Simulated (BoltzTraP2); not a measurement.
# Si: the thermopower peaks and the band gap

Si in the cubic space group Fd3̄m; a = 5.427 Å. Bands from the unnamed code with PBE and spin–orbit coupling, interpolated and summed by BoltzTraP2 with a constant relaxation time.

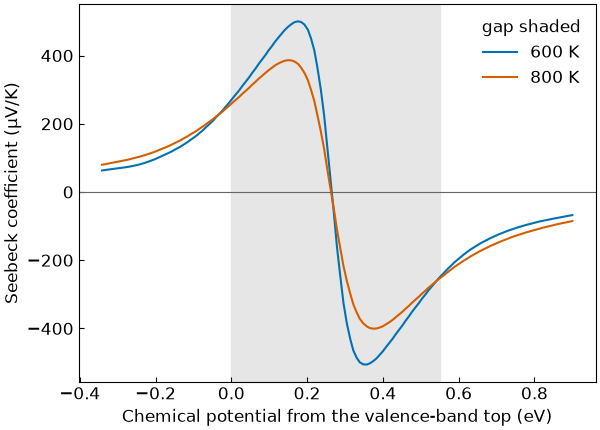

At 600 K S reaches 500 µV/K on the hole side of the gap and −506 µV/K on the electron side. It passes through zero at 0.27 eV, where the parts of holes and electrons cancel, close to the middle of the gap. The rule of Goldsmid and Sharp, E_g ≈ 2e|S|T at the largest |S|, gives 0.61 eV; the gap of these bands is 0.55 eV. PBE tends to make gaps too small, and the peaks with them.

The crystal structure behind this run, an ordinary form of Si, was measured under non-ambient conditions.

Values given without a source come from calculations.

Wall times in the study that this comes from, which may hold more runs than are used here (PBE, spin-orbit, Si, 2 atoms), all on 4 threads of Intel Xeon Platinum 8559C (Emerald Rapids), shared host:

| program | run | k-mesh | cutoff | dense mesh | wall time |
| --- | --- | --- | --- | --- | --- |
| unnamed code | SCF | 12×12×12 | 420 eV | – | 1.4 s |
| unnamed code | SCF, dense-mesh levels and bands, from a saved state | 12×12×12 | 420 eV | 18×18×18 | 5.2 s |
| BoltzTraP2 | BoltzTraP2 interpolation and integration | – | – | 18×18×18 | 7.3 s |
